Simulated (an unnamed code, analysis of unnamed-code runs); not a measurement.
**Charge state −1 of V_N-Be_Ga in GaN (F-43m)**

One charge state (−1) of a complex in GaN (F-43m), run in a cell of 54 host atoms with 1 site emptied and 1 Be put on a site of the host.

Method: plane-wave PAW DFT, PBE; relaxation and single points of a defect supercell at fixed charge in a uniform background, in the unnamed code.

### 1. The structure

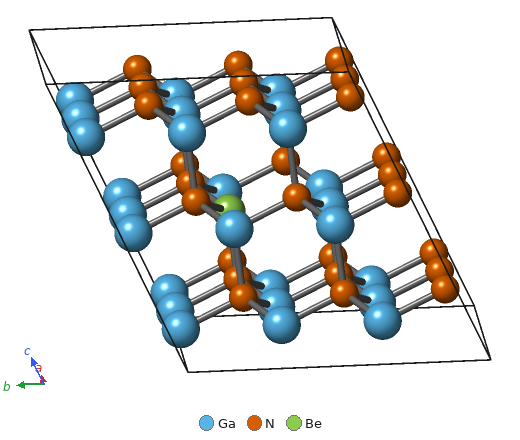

Start, viewed from a free direction; gallium blue, nitrogen orange, beryllium green.

The cell holds 53 atoms: 26 Ga, 26 N and 1 Be. Its edges and angles: a = 9.650 Å, b = 9.650 Å, c = 9.650 Å, α = 60.0°, β = 60.0°, γ = 60.0°. It derives from GaN (space group F-43m). Nearest the centre at fractional (0.375, 0.542, 0.375): Be32 at 0.98 Å, N16 at 2.48 Å, Ga28 at 2.48 Å, Ga27 at 2.48 Å, N31 at 2.48 Å, N33 at 2.48 Å, Ga44 at 2.48 Å, N12 at 3.36 Å. The cell carries charge −1.

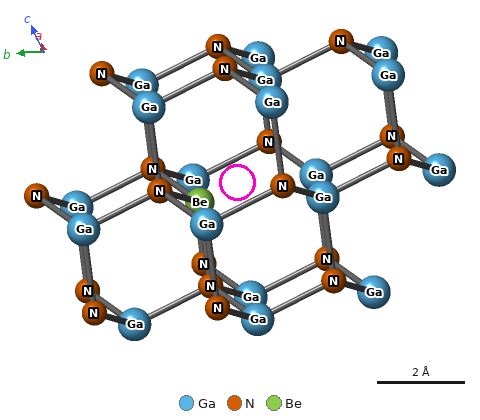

The atoms within 5 Å of the centre. A ring marks the centre wherever it is empty.

Structure file:

```xyz
53
Lattice="0.0000 6.8233 6.8233 6.8233 0.0000 6.8233 6.8233 6.8233 0.0000" Properties=species:S:1:pos:R:3 pbc="T T T"
Ga    0.0000    0.0000    0.0000
N     1.1372    1.1372    1.1372
Ga    2.2744    2.2744    0.0000
N     3.4116    3.4116    1.1372
Ga    4.5488    4.5488    0.0000
N     5.6861    5.6861    1.1372
Ga    2.2744    0.0000    2.2744
N     3.4116    1.1372    3.4116
Ga    4.5488    2.2744    2.2744
N     5.6861    3.4116    3.4116
Ga    6.8233    4.5488    2.2744
N     7.9605    5.6861    3.4116
Ga    4.5488    0.0000    4.5488
N     5.6861    1.1372    5.6861
Ga    6.8233    2.2744    4.5488
N     7.9605    3.4116    5.6861
Ga    9.0977    4.5488    4.5488
N    10.2349    5.6861    5.6861
Ga    0.0000    2.2744    2.2744
N     1.1372    3.4116    3.4116
Ga    2.2744    4.5488    2.2744
N     3.4116    5.6861    3.4116
Ga    4.5488    6.8233    2.2744
N     5.6861    7.9605    3.4116
Ga    2.2744    2.2744    4.5488
N     3.4116    3.4116    5.6861
Ga    4.5488    4.5488    4.5488
Ga    6.8233    6.8233    4.5488
N     7.9605    7.9605    5.6861
Ga    4.5488    2.2744    6.8233
N     5.6861    3.4116    7.9605
Be    6.8233    4.5488    6.8233
N     7.9605    5.6861    7.9605
Ga    9.0977    6.8233    6.8233
N    10.2349    7.9605    7.9605
Ga    0.0000    4.5488    4.5488
N     1.1372    5.6861    5.6861
Ga    2.2744    6.8233    4.5488
N     3.4116    7.9605    5.6861
Ga    4.5488    9.0977    4.5488
N     5.6861   10.2349    5.6861
Ga    2.2744    4.5488    6.8233
N     3.4116    5.6861    7.9605
Ga    4.5488    6.8233    6.8233
N     5.6861    7.9605    7.9605
Ga    6.8233    9.0977    6.8233
N     7.9605   10.2349    7.9605
Ga    4.5488    4.5488    9.0977
N     5.6861    5.6861   10.2349
Ga    6.8233    6.8233    9.0977
N     7.9605    7.9605   10.2349
Ga    9.0977    9.0977    9.0977
N    10.2349   10.2349   10.2349
```

The host's dielectric constants go in as inputs: 6.00 for the electrons alone, 10.56 with the ions, computed on the host (DFPT, PBEsol, on the r2SCAN cell), and a cell off the functional's own equilibrium shifts the ionic part.

The cell's shortest repeat is 9.6 Å.

The run is spin-polarised, with the moment locked to 1 μB.

### 2. Relaxation, PBE

Each atom starts 0.05 Å or so off its site in a random direction: a symmetric start keeps its symmetry, and would miss off-centre moves and Jahn–Teller distortions. Forces are taken at the zone centre alone. The cell holds 1 electron more than the neutral one, with a uniform background that keeps it neutral on the whole. The electron count is odd, so at least one spin is unpaired; this run locks the moment at 1 μB.

The input, qm1_M1.relax_smeared/input.yaml:

```yaml
crystal:
  lattice:
    - [0.0, 2.27442012, 2.27442012]
    - [2.27442012, 0.0, 2.27442012]
    - [2.27442012, 2.27442012, 0.0]
  atoms:
    - { symbol: Ga, position: [0.0, 0.0, 0.0] }
    - { symbol: "N", position: [0.25, 0.25, 0.25] }
  supercell: [3, 3, 3]
  defects: [{ vacancy: 27 }, { substitution: { at: 32, symbol: Be } }]
total_charge: -1
basis:
  ecutwfc: 420
  xc_grid: 2
hamiltonian:
  xc: pbe
  pseudopotentials: { kind: paw, paw: { folder: soft_1 } }
kpoints:
  mp_grid: { grid: [1, 1, 1] }
magnetization:
  spin_polarized: true
  initial_magnetization: 1
  spin_locking: { lock_magnetization: hard }
scf:
  occupations: { method: fermi_dirac, width: 0.01 }
  max_iter: 60
output:
  forces: true
  charged_corrections:
    epsilon: 6.0
    static_epsilon: 10.56
    defect_position: [0.375, 0.541667, 0.375]
relax:
  f_tol: 0.01
  max_steps: 80
  random_displacement: { amplitude: 0.05, seed: 8907 }
checkpoint:
  write: "../qm1_M1.relax_smeared.run"
  compress: false
  write_wavefunctions: true
  write_every: 100000
```

On the command line:

```
dft run input.yaml --threads 4 --pin off --max-ram 11304MiB --backend cpu --events-out ev --progress --plain --runs-dir out
```

Numbers of over 12 decimals in the logs are rounded to 6 here.

The log of the run:

```text
[... repeated set-up lines and file paths are left out, and long positions are rounded to six places ...]
Engine: dft, aarch64-unknown-linux-gnu
Pseudopotentials: kind: paw
Pseudopotential: Ga, paw, valence charge 13, recommended cutoff 420 eV (normal), soft_1/Ga.paw
Pseudopotential: N, paw, valence charge 5, recommended cutoff 420 eV (normal), soft_1/N.paw
Pseudopotential: Be, paw, valence charge 2, recommended cutoff 420 eV (normal), soft_1/Be.paw
Functional definition: PBE
  parameter kappa = 0.804
  parameter beta = 0.066725
  exchange = pbe_x(kappa = kappa, mu = beta*pi^2/3)
  correlation = pbe_c(beta = beta)
Crystal: 53 atoms, lattice volume = 635.339 Å³
Basis set: ecut = 420 eV, 12387 PW (Γ), exchange–correlation on 144×144×144 points (8 copies of the dense FFT grid, shifted against one another)
Bands: 289, of which v1, the nominal top of the filled ones, is band 236 counted from 1 (235 counted from 0)
Symmetry: 1 space group operations
k-points: 1
Non-local potential: Ga, projectors of the file, l = 0: 2, l = 1: 2, l = 2: 3, l = 3: 1
Non-local potential: N, projectors of the file, l = 0: 2, l = 1: 2, l = 2: 1
Non-local potential: Be, projectors of the file, l = 0: 2, l = 1: 2, l = 2: 1
PAW form: soft (Blöchl's): semilocal exchange-correlation on the pseudo side does not see the compensation charge
PAW one-centre angular grid: Ga, 590 points (default); XC on 64 Gauss nodes
PAW one-centre angular grid: N, 110 points (default); XC on 64 Gauss nodes
PAW one-centre angular grid: Be, 110 points (default); XC on 64 Gauss nodes
Initial density: superposition of atomic densities (chi_scale 0.1, normalization cell, long waves kept (reshape's long-wave potential 0.17 eV rms))
Starting moments: Σ|m| = 1 μB on 53 of 53 sites
Initial wavefunctions: pseudopotential atomic-orbital guess
Functional: x = pbe(κ = 0.804, μ = 0.219515), c = pbe(β = 0.066725)
SCF iter   1: F=—  HF=-108456.048235 eV  |F-HF|=—  |Δ(HF+E_count)|=         —  Δρ=5.34e-2 (↑5.11e-2 ↓5.34e-2)  dr2=6.61e1  dr2_m=2.94e-2  M=1.000 μB ∫|m|=1.061 μB  β_m=0.30  ethr=3.10e-3  ⟨swp⟩=6.0  Hψ=1968  notcnv=0  defer=4
preconditioner: auto → Resta (q_TF=auto, 2.596 Å⁻¹)  ε∞=4.9  [insulator: Δε(μ)=1.169 eV  Ē_g=16.245 eV  σ=0.010 eV  W_gap=1.00  n_scr=168 (ndim 8)  ℏωp=32.0 eV  f_vac=0.000  D(μ)=0.00/eV (n_scr^D=0)  ε∞_Penn≈4.9]
spin=Collinear: Resta preconditioning applied to the charge; magnetization (m = ρ↑ − ρ↓) channel mixes plain (no charge-response kernel on spin).
SCF iter   2: F=—  HF=-108443.157010 eV  |F-HF|=—  |Δ(HF+E_count)|=    1.29e1  Δρ=3.20e-2 (↑3.00e-2 ↓3.20e-2)  dr2=1.99e1  dr2_m=1.49e-2  M=1.000 μB ∫|m|=1.071 μB  β_m=0.47  ethr=3.10e-3  ⟨swp⟩=2.0  Hψ=795  notcnv=0  defer=99
SCF iter   3: F=—  HF=-108438.976745 eV  |F-HF|=—  |Δ(HF+E_count)|=    4.18e0  Δρ=1.14e-2 (↑1.07e-2 ↓1.14e-2)  dr2=1.81e0  dr2_m=1.65e-3  M=1.000 μB ∫|m|=1.103 μB  β_m=0.69  ethr=3.10e-3  ⟨swp⟩=2.5  Hψ=950  notcnv=0  defer=99
SCF iter   4: F=—  HF=-108438.834745 eV  |F-HF|=—  |Δ(HF+E_count)|=   1.42e-1  Δρ=1.86e-3 (↑1.86e-3 ↓1.85e-3)  dr2=1.00e-1  dr2_m=1.22e-5  M=1.000 μB ∫|m|=1.136 μB  β_m=0.62  ethr=3.85e-4  ⟨swp⟩=3.5  Hψ=1149  notcnv=0  defer=96
SCF iter   5: F=—  HF=-108438.807200 eV  |F-HF|=—  |Δ(HF+E_count)|=   2.75e-2  Δρ=1.30e-3 (↑1.27e-3 ↓1.30e-3)  dr2=2.91e-2  dr2_m=6.96e-6  M=1.000 μB ∫|m|=1.138 μB  β_m=0.81  ethr=2.13e-5  ⟨swp⟩=2.0  Hψ=962  notcnv=0  defer=96
SCF iter   6: F=—  HF=-108438.832607 eV  |F-HF|=—  |Δ(HF+E_count)|=   2.54e-2  Δρ=2.25e-4 (↑2.25e-4 ↓2.23e-4)  dr2=1.09e-3  dr2_m=3.82e-7  M=1.000 μB ∫|m|=1.140 μB  β_m=0.88  ethr=6.19e-6  ⟨swp⟩=3.0  Hψ=966  notcnv=0  defer=96
SCF iter   7: F=—  HF=-108438.834086 eV  |F-HF|=—  |Δ(HF+E_count)|=   1.48e-3  Δρ=1.06e-4 (↑1.06e-4 ↓1.03e-4)  dr2=2.73e-4  dr2_m=7.29e-8  M=1.000 μB ∫|m|=1.140 μB  β_m=0.80  ethr=2.31e-7  ⟨swp⟩=2.0  Hψ=1010  notcnv=0  defer=96
SCF iter   8: F=—  HF=-108438.834085 eV  |F-HF|=—  |Δ(HF+E_count)|=   4.08e-7  Δρ=4.23e-5 (↑4.23e-5 ↓4.19e-5)  dr2=3.68e-5  dr2_m=2.01e-8  M=1.000 μB ∫|m|=1.140 μB  β_m=0.83  ethr=5.79e-8  ⟨swp⟩=2.0  Hψ=953  notcnv=0  defer=96
SCF iter   9: F=—  HF=-108438.834109 eV  |F-HF|=—  |Δ(HF+E_count)|=   2.37e-5  Δρ=1.10e-5 (↑1.08e-5 ↓1.10e-5)  dr2=2.82e-6  dr2_m=2.26e-9  M=1.000 μB ∫|m|=1.140 μB  β_m=0.88  ethr=7.80e-9  ⟨swp⟩=2.0  Hψ=953  notcnv=0  defer=96
SCF iter  10: F=-108438.834110 eV  HF=-108438.834111 eV  |F-HF|=1.11e-6  |Δ(HF+E_count)|=   2.58e-6  Δρ=6.59e-6 (↑6.59e-6 ↓6.49e-6)  dr2=1.05e-6  dr2_m=2.71e-10  M=1.000 μB ∫|m|=1.140 μB  ethr=5.31e-10  ⟨swp⟩=4.0  Hψ=1554  notcnv=0
SCF 1 converged in 10 iterations: F = -108438.834110 eV  dr2 = 1.05e-6
  greatest PAW one-centre occupation: 0.995 electrons in one spin orbital (limit 2), on the Ga atom at site 14 (counted from 0), in its partial waves of l = 2
relax step   1: F+E_penalty+E_count = -108438.83411038 eV  Δ(F+E_penalty+E_count) = +0.000e0 eV  max|allowed force component| = 1.676e0 eV/Å  Δτ_max = 0.0000 Å  (10 SCF iters, dr2 threshold 2.50e-6 eV, accepted)
[... the SCF cycles and remarks between the steps are left out from here to the last step ...]
relax step   2: F+E_penalty+E_count = -108440.17839075 eV  Δ(F+E_penalty+E_count) = -1.344e0 eV  max|allowed force component| = 1.074e0 eV/Å  Δτ_max = 0.1948 Å  (5 SCF iters, dr2 threshold 1.00e-4 eV, accepted)
relax step   3: F+E_penalty+E_count = -108440.92722440 eV  Δ(F+E_penalty+E_count) = -7.488e-1 eV  max|allowed force component| = 1.960e-1 eV/Å  Δτ_max = 0.1974 Å  (6 SCF iters, dr2 threshold 7.21e-5 eV, accepted)
relax step   4: F+E_penalty+E_count = -108440.96075768 eV  Δ(F+E_penalty+E_count) = -3.353e-2 eV  max|allowed force component| = 6.066e-2 eV/Å  Δτ_max = 0.0469 Å  (6 SCF iters, dr2 threshold 2.40e-6 eV, accepted)
relax step   5: F+E_penalty+E_count = -108440.96347895 eV  Δ(F+E_penalty+E_count) = -2.721e-3 eV  max|allowed force component| = 2.487e-2 eV/Å  Δτ_max = 0.0147 Å  (6 SCF iters, dr2 threshold 2.30e-7 eV, accepted)
relax step   6: F+E_penalty+E_count = -108440.96371963 eV  Δ(F+E_penalty+E_count) = -2.407e-4 eV  max|allowed force component| = 1.017e-2 eV/Å  Δτ_max = 0.0059 Å  (6 SCF iters, accepted)
SCF iter   1: F=—  HF=-108440.963379 eV  |F-HF|=—  |Δ(HF+E_count)|=         —  Δρ=5.43e-5 (↑4.89e-5 ↓5.43e-5)  dr2=2.51e-5  dr2_m=7.67e-8  M=1.000 μB ∫|m|=1.144 μB  β_m=0.30  ethr=5.39e-8  ⟨swp⟩=4.0  Hψ=1425  notcnv=0  defer=94
SCF iter   2: F=—  HF=-108440.963760 eV  |F-HF|=—  |Δ(HF+E_count)|=   3.81e-4  Δρ=3.75e-5 (↑3.37e-5 ↓3.75e-5)  dr2=1.17e-5  dr2_m=3.93e-8  M=1.000 μB ∫|m|=1.144 μB  β_m=0.60  ethr=5.34e-9  ⟨swp⟩=2.0  Hψ=687  notcnv=0  defer=94
SCF iter   3: F=—  HF=-108440.963758 eV  |F-HF|=—  |Δ(HF+E_count)|=   2.40e-6  Δρ=3.72e-6 (↑3.61e-6 ↓3.72e-6)  dr2=3.66e-7  dr2_m=8.49e-10  M=1.000 μB ∫|m|=1.144 μB  β_m=0.63  ethr=2.48e-9  ⟨swp⟩=2.0  Hψ=937  notcnv=0  defer=94
SCF iter   4: F=—  HF=-108440.963758 eV  |F-HF|=—  |Δ(HF+E_count)|=   7.49e-8  Δρ=1.69e-6 (↑1.69e-6 ↓1.65e-6)  dr2=1.03e-7  dr2_m=2.10e-10  M=1.000 μB ∫|m|=1.144 μB  β_m=0.80  ethr=2.12e-11  ⟨swp⟩=4.0  Hψ=1919  notcnv=0
SCF iter   5: F=-108440.963758 eV  HF=-108440.963758 eV  |F-HF|=1.48e-8  |Δ(HF+E_count)|=   4.85e-9  Δρ=9.94e-7 (↑9.94e-7 ↓9.69e-7)  dr2=2.88e-8  dr2_m=3.68e-11  M=1.000 μB ∫|m|=1.144 μB  ethr=2.12e-11  ⟨swp⟩=3.0  Hψ=1526  notcnv=0
SCF 7 converged in 5 iterations: F = -108440.963758 eV  dr2 = 2.88e-8
relax step   7: F+E_penalty+E_count = -108440.96375785 eV  Δ(F+E_penalty+E_count) = -3.822e-5 eV  max|allowed force component| = 6.898e-4 eV/Å  Δτ_max = 0.0018 Å  (5 SCF iters, accepted)
NSCF: frozen V_eff on 1 k-points
the band table was solved once a step of the walk had ended and its energy, with any forces and stress, was formed, with the checks that follow a solve (2224 applications of the Hamiltonian). They found nothing against the state; [...]
SCF converged after 5 iterations
Magnetization: 1.0000 μB (236.0000 up, 235.0000 down)
Absolute magnetization: 1.0791 μB (∫|ρ↑−ρ↓|, with the PAW one-centre terms)
Spin contamination: 0.0004 ħ² per cell (⟨S²⟩ above its minimum at these occupations)
Per-site moments (μB) at R_I (Å): [(0.00537641, 0.811071), (0.013793, 0.808623), (0.00136922, 0.813380), [... 50 left out ...]
Free energy (F): -108440.963758 eV
Harris-Foulkes:  -108440.963758 eV  (|F-HF|=1.48e-8)
Internal energy: -108440.963758 eV  (E = F + TS)
E sigma→0 (E₀):  -108440.963758 eV
Fermi energy:    10.865798 (↑ 11.472986, ↓ 9.927369) eV
--- Per-component energies (eV) ---
  E_band       = -456.438311
  E_kinetic    = 6277.471325
  E_local      = -38896.841466  (includes V_loc(G=0)·N_el)
  E_nonlocal   = -1421.317376
  E_hartree    = 24171.194857
  E_xc         = -3197.680691
  E_vxc        = -3420.560619  (∫ρ·V_xc dr)
  E_paw        = -55296.801256  (= ΣΔE_a)
  E_vpaw       = -11337.589053  (= ΣTr[D̂ρ^β])
  E_aug_tail   = 0.019316  (compensation charges beyond the density's cutoff)
  E_ewald      = -40077.008468
  E_smearing   = -0.000000  (= −TS)
  E_closure    = -0.000000  (closes the sum)
  E_deformation_potential = -17.058563  (in the stress; not in F)
  Σ components = -108440.963758   (vs F -108440.963758, Δ=0.00e0)
--- Forces (eV/Å), atoms counted from 1 ---
  atom   1  Ga    -0.00017923    -0.00004831    -0.00014805
  atom   2  N     -0.00009740     0.00009070    -0.00003309
  [... 7 atoms left out ...]
  atom  10  N     -0.00017951     0.00034185     0.00016060
  [... 1 atom left out ...]
  atom  12  N     -0.00049169     0.00004523     0.00022419
  [... 3 atoms left out ...]
  atom  16  N      0.00018061    -0.00013710     0.00033241
  [... 10 atoms left out ...]
  atom  27  Ga    -0.00015639    -0.00006053    -0.00015255
  atom  28  Ga     0.00043868     0.00024348    -0.00036139
  [... 2 atoms left out ...]
  atom  31  N      0.00032947    -0.00014729     0.00014274
  atom  32  Be     0.00018768    -0.00018343     0.00005771
  atom  33  N      0.00031378    -0.00010484     0.00024461
  atom  34  Ga     0.00000396    -0.00011469     0.00001844
  [... 9 atoms left out ...]
  atom  44  Ga    -0.00018560     0.00010255     0.00002895
  [... 9 atoms left out ...]
  max |Σ_I F_I| component: 1.29e-4 eV/Å
--- Charged-cell corrections in eV (Makov–Payne, q = -1.000 e, ε = 10.560) ---
  F (periodic)     = -108440.963758  (uncorrected; the corrections below are reported, never added to it)
  E_corr1          = +0.229067  (monopole, q²α_M/2εL)
  F Makov-Payne    = -108440.734691  (F + E_corr1; no measured alignment; for a localised charge, not one spread in a band: unchecked)
  no potential alignment in this run, which stands beside a crystal: run the host's input off dft write-host-input, and read the two finished runs by dft place-levels (neither reads a slab, a wire or a sheet, whose cell leaves a vacuum)
--- Band table (eV) ---
  k-point 0 ↑: bands = ["-6.6823", "-6.1451", "-6.1042", "-6.1041", [... 281 left out ...] "17.4412", "17.7571", "18.0762", "18.3836"]
  k-point 0 ↓: bands = ["-6.6584", "-6.1315", "-6.0897", "-6.0896", [... 281 left out ...] "17.5010", "17.8153", "18.1282", "18.4270"]
--- Relaxed structure (7 steps of the walk, 7 accepted, 0 SCFs on fresh bases) ---
  F+E_penalty+E_count = -108440.96375785 eV   max|allowed force component| = 6.898e-4 eV/Å
  atoms:
    - { symbol: Ga, position: [-0.000211, -0.000722, 0.001647] }
    - { symbol: N, position: [0.082022, 0.084869, 0.083879] }
    [... 7 atoms left out ...]
    - { symbol: N, position: [0.086370, 0.415252, 0.418313] }
    [... 1 atom left out ...]
    - { symbol: N, position: [0.086376, 0.415249, 0.748788] }
    [... 3 atoms left out ...]
    - { symbol: N, position: [0.101065, 0.746581, 0.410539] }
    [... 10 atoms left out ...]
    - { symbol: Ga, position: [0.336659, 0.328809, 0.338521] }
    - { symbol: Ga, position: [0.336672, 0.328810, 0.664716] }
    [... 2 atoms left out ...]
    - { symbol: N, position: [0.408682, 0.746580, 0.102925] }
    - { symbol: Be, position: [0.315188, 0.719442, 0.317046] }
    - { symbol: N, position: [0.408680, 0.746581, 0.410536] }
    - { symbol: Ga, position: [0.332471, 0.667076, 0.661976] }
    [... 9 atoms left out ...]
    - { symbol: Ga, position: [0.662877, 0.328806, 0.338524] }
    [... 9 atoms left out ...]
```

Wall time 67 s (4 threads of Arm Neoverse V1, shared host); peak memory 1.5 GiB; 4.3 min of CPU time.

The steps of the relaxation:

```csv
step,energy less that of the first step (eV),largest force component (eV/Å)
1,0.0000,1.6762
2,-1.3443,1.0739
3,-2.0931,0.1960
4,-2.1266,0.0607
5,-2.1294,0.0249
6,-2.1296,0.0102
7,-2.1296,0.0007
```

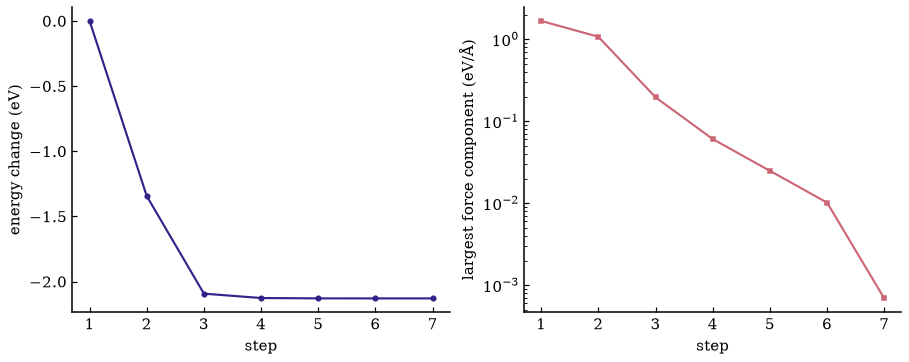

Energy and largest force along the relaxation.

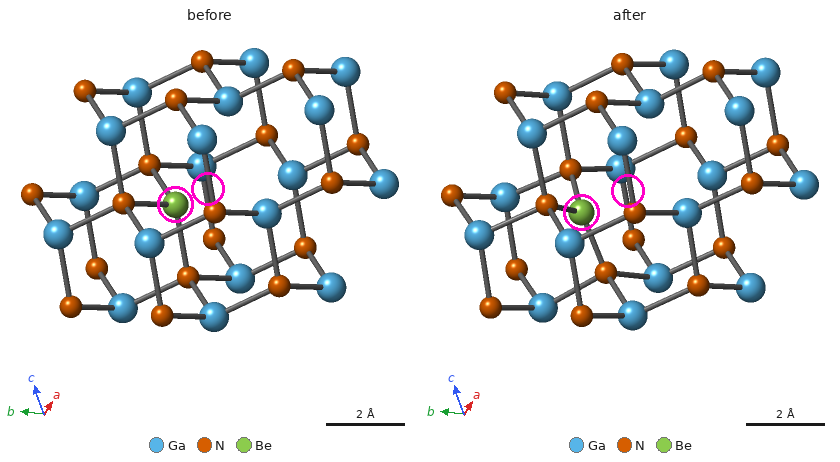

Before and after: the atoms that start within 5 Å of the centre. Be32, which moves most, is ringed if it is among them. A ring with no atom in it marks the empty centre.

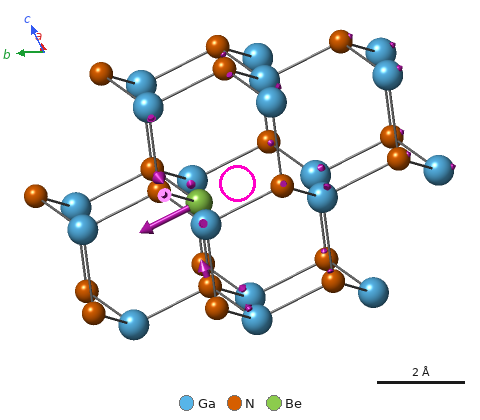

Displacements in the relaxation from the typed sites near the centre, exaggerated, the mean shift taken out; the longest in the cell stands for 0.42 Å. A ring marks the centre wherever it is empty.

The atoms that moved most (Å, from the sites as typed, ahead of the random displacement, the mean shift of all atoms taken out):

```csv
atom,dx,dy,dz,length
Be32,0.244,-0.244,0.244,0.422
N33,-0.070,-0.105,-0.070,0.145
N31,0.105,0.070,-0.070,0.145
N16,-0.070,0.070,0.105,0.145
Ga50,0.004,-0.047,-0.035,0.058
Ga48,0.047,-0.004,-0.035,0.058
Ga30,0.047,0.035,0.004,0.058
Ga34,-0.035,-0.047,0.004,0.058
```

The largest force component ends at 0.0007 eV/Å, within the tolerance of 0.01 eV/Å. The energy fell by 2.13 eV, counted from the randomly displaced start.

The atoms nearest to the centre after the run:

```csv
atom,distance (Å)
Be32,1.401
N31,2.347
N16,2.358
N33,2.359
Ga27,2.468
Ga44,2.470
Ga28,2.481
Ga30,3.301
Ga48,3.301
Ga15,3.309
Ga50,3.311
Ga17,3.319
Ga34,3.320
N26,3.330
N43,3.330
N10,3.338
```

(Part 1 of 2 ends here.)

[Logs are printed without paths, hosts, clocks, repeated set-up lines and the standing remarks that a program may print on its own settings, such as how far it seeks lower states.]

[Hosts, paths, dates, database ids (printed as entryN), source tags and the programs' standing remarks are cut or masked in the printed files.]

[A defect's name tells the site on which it was built; relaxed atoms can leave that site.]

[For some hosts the program warned that the k-mesh of the response run may be too coarse for force constants and the static dielectric constant; such warnings are not shown here.]
